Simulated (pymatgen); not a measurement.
# Mg₃ZnO₄ with part of its Mg replaced by Sr

Mg₃ZnO₄, cubic, space group Pm3̄m (No. 221), with a = 4.280 Å (computed by DFT). Kinematic patterns for X-rays of 0.4592 Å, with 10 %, 30 % and 40 % of the Mg atoms replaced at random by Sr. Each pattern is scaled to its strongest line.

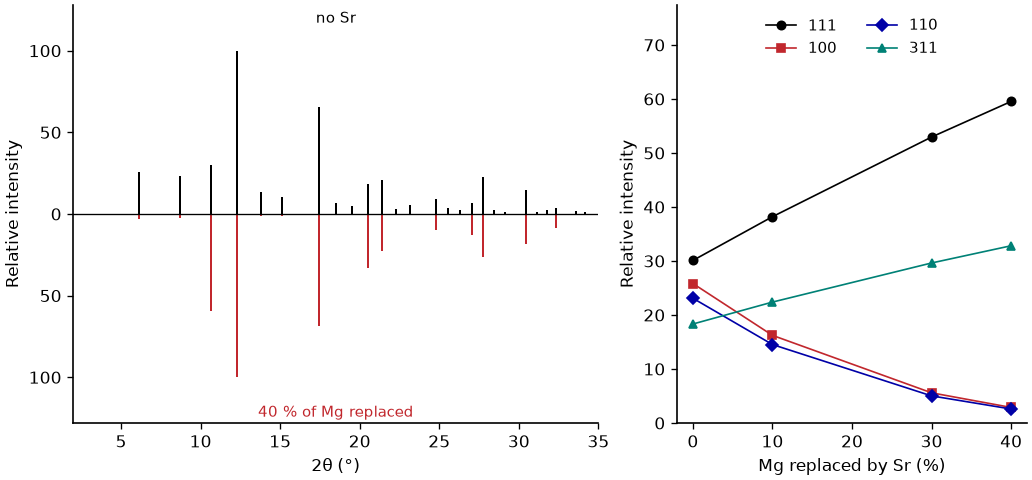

(111) at 10.66° changes most, from 30 % of the strongest line to 60 %. Sr has 38 electrons, Mg 12, so the site scatters X-rays more strongly, and lines in which it adds to or cancels the other atoms grow or fade. The cell was kept fixed, so the lines stay where they are; in a real solid solution the lattice constants would change too and shift them. The run says nothing on whether this crystal structure is the stable one.

Run times and hardware (pymatgen, X-ray powder pattern, Mg3ZnO4): 4 runs, 1.5 s each, on 1 thread of Arm Neoverse V1, shared host.
